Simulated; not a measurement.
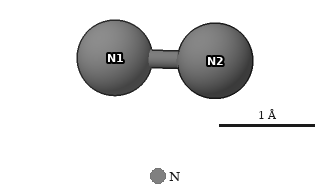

**Figure 1.** The structure (ball-and-stick view, seen at a tilt; atoms are numbered from 1 in the order of the input).

# N2: single-point calculation

- system: N2
- method: RKS wB97X-V/def2-TZVPPD

The geometry is one partner of a complex, in the basis of both. The input adds 5 ghost centres (basis functions without nuclei or electrons, not drawn) at the places of a partner molecule, so the energy is that in the basis of the pair. The geometry comes from this level: PBE0-D4/def2-TZVP.

## Input file
```yaml
crystal:
  periodic: [false, false, false]
  atoms:
    - {symbol: N, position_ang: [0.675650, -0.005154, -3.212929]}
    - {symbol: N, position_ang: [-0.111722, -0.101072, -2.466425]}
basis:
  gaussian:
    orbitals: "def2-TZVPPD.json"
    ghost_atoms:
      - {symbol: C, position_ang: [-0.254829, 0.006621, 1.171474]}
      - {symbol: Cl, position_ang: [1.456627, 0.182231, 0.739785]}
      - {symbol: H, position_ang: [-0.829289, -0.128520, 0.258251]}
      - {symbol: H, position_ang: [-0.574980, 0.906620, 1.691030]}
      - {symbol: H, position_ang: [-0.361457, -0.860626, 1.818712]}
hamiltonian: {xc: {name: wB97X-V}}
```

Hardware: 4 threads of Arm Neoverse V1, 23 GiB of memory available, shared host.

Command:
```bash
dft run in.yaml --threads 4 --pin off --events-out ev --progress --plain --max-ram 9574MiB
```

## The program's output
```
Functional definition: wB97X-V
  name "wB97X-V"
  cite "Mardirossian & Head-Gordon, Phys. Chem. Chem. Phys. 16, 9904 (2014) doi:10.1039/C3CP54374A"
  cite "Becke, J. Chem. Phys. 107, 8554 (1997) doi:10.1063/1.475007"
  cite "Vydrov & Van Voorhis, J. Chem. Phys. 133, 244103 (2010) doi:10.1063/1.3521275"
  parameter omega = 0.3/bohr
  parameter cx = 0.167
  parameter cx1 = 0.603
  parameter cx2 = 1.194
  parameter css0 = 0.556
  parameter css1 = -0.257
  parameter cos0 = 1.219
  parameter cos1 = -1.850
  parameter b = 6.0
  parameter c = 0.01
  exchange = spin_sum(e_x_unif_sr(omega)*poly(b97_u_x, 1 - cx, cx1, cx2)) + cx*exact_x_sr(omega) + exact_x_lr(omega)
  correlation = spin_sum(e_c_pw_same_spin*poly(b97_u_same, css0, css1))
      + integral(e_c_pw_opposite_spin*poly(b97_u_opposite, cos0, cos1)) + vv10(b, c)
993 factors; their error is unknown
253 factors; integrals over basis functions are off by at most 4.0e-5 eV
mean field evaluation 1: about -2980.3154 eV, gradient 1.6e1 eV
mean field evaluation 2: about -2980.6803 eV, gradient 6.1e0 eV
mean field evaluation 4: about -2980.7417 eV, gradient 8.4e-2 eV
mean field evaluation 8: about -2980.7501 eV, gradient 5.5e-3 eV
mean field -2980.75007852 eV, -109.5405449605 hartree, gradient 2.7e-5 eV, S^2 0.000000; 0 other end points of the search recorded, 0 dependent functions left out
reference -2980.75007714 eV, -109.5405449097 hartree; 7, 7 occupied and 206, 206 virtual orbitals, 993 factors
Total energy: -2980.75007714 eV, -109.5405449097 hartree
```

## Results in brief

| quantity | value |
| --- | --- |
| outcome | converged |
| total energy | −2980.7501 eV |
| SCF solution under orbital rotations | stable |
| wall time | 4 s (CPU time 12 s) |
| peak memory | 0.43 GiB |
